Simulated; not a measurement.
# A sum rule for GaAs

GaAs (space group F4̄3m, No. 216); a = 5.654 Å. The program computed the response with PBE, for independent particles, on a mesh of 8 × 8 × 8 k-points, with Gaussian lines of 0.17 eV full width.

All transitions between bands add to the electrons' share of the dielectric constant, ε∞, each weighted by the inverse of its energy.

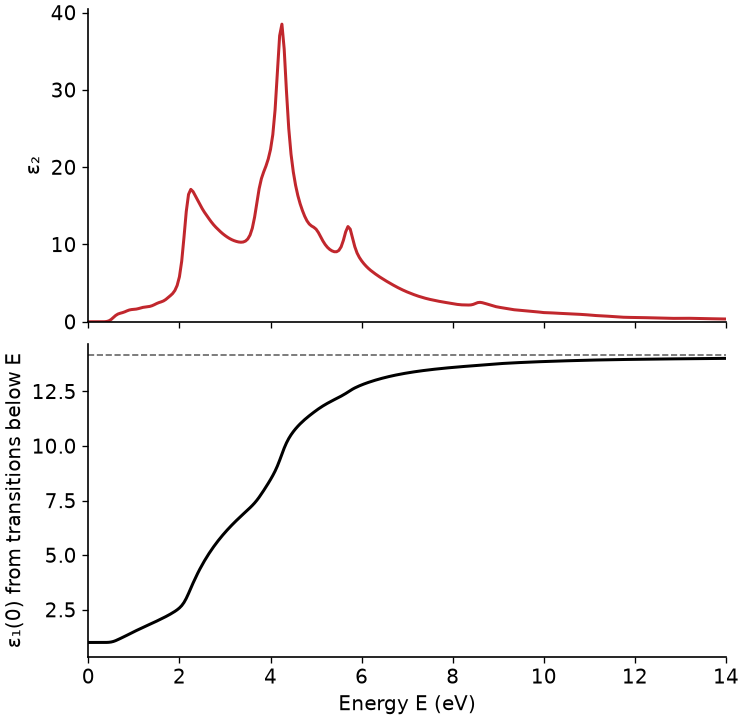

The lower curve adds up the transitions by ε₁(0) = 1 + (2/π) ∫ ε₂(E)/E dE, from zero to the energy on the axis. The dashed line marks where the run's own curve of ε₁ starts, 14.19. Half of what exceeds 1 is reached at 3.7 eV; transitions above 8 eV add 0.59. The integral ends at 14.01, so a small part comes from transitions beyond the plot. Weighted with E instead of 1/E, the same integral counts electrons: up to 14 eV it comes to 7.5 electrons for each GaAs.

Local fields, left out here, as a rule lower ε∞. Since PBE tends to underestimate gaps, a measured ε∞ is probably lower.

Measured cost: 6.5 s on 4 threads of Arm Neoverse V1, shared host (SCF and optical response, PBE, GaAs, 2 atoms, k-mesh 7×7×7, cutoff 420 eV, dense mesh 8×8×8).
